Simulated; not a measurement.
# Valence photoemission of Li₂S: which shell makes which peak

Li₂S, cubic, space group Fm3̄m (No. 225); a = 5.689 Å. Computed with PBE (a plane-wave cutoff of 420 eV and 8 × 8 × 8 k-points); the density of states was taken on 12 × 12 × 12 k-points. Each shell's density of states is weighted with its atomic cross section and broadened (Gaussian of 0.15 eV, Lorentzian of 0.2 eV growing by 0.05 eV per eV of depth).

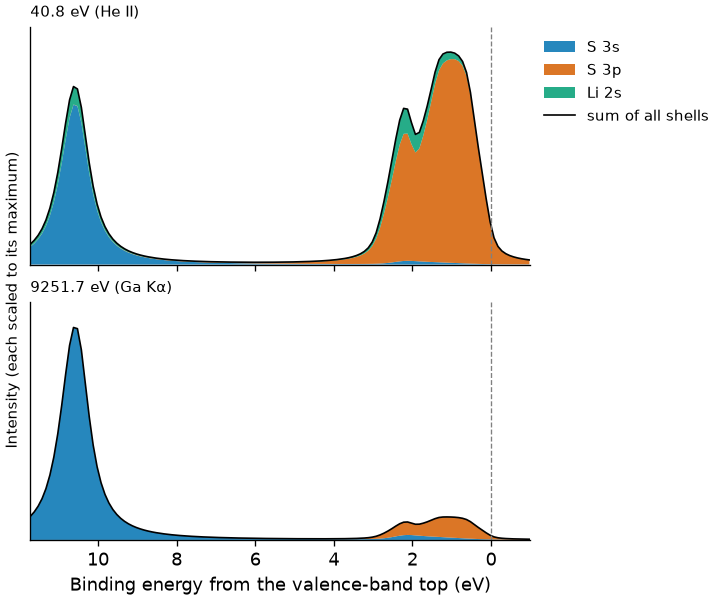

At 40.8 eV the plotted intensity is mostly S 3p (63 %) with S 3s (29 %). At 9251.7 eV the plotted intensity is mainly S 3s (86 %) with S 3p (14 %). The share of S 3s grows the most on going to the higher photon energy. Between 40.8 and 9251.7 eV the cross section per electron falls by a factor of 270000 for S 3p and of 21000 for S 3s.

Kohn–Sham levels stand in for ionisation energies here, which is an approximation.

Cost of the run (SCF, fields at the nuclei and DOS, PBE, Li2S, 3 atoms, k-mesh 8×8×8, cutoff 420 eV, dense mesh 12×12×12): 2 s of wall time on 2 threads of Arm Neoverse V1, shared host.
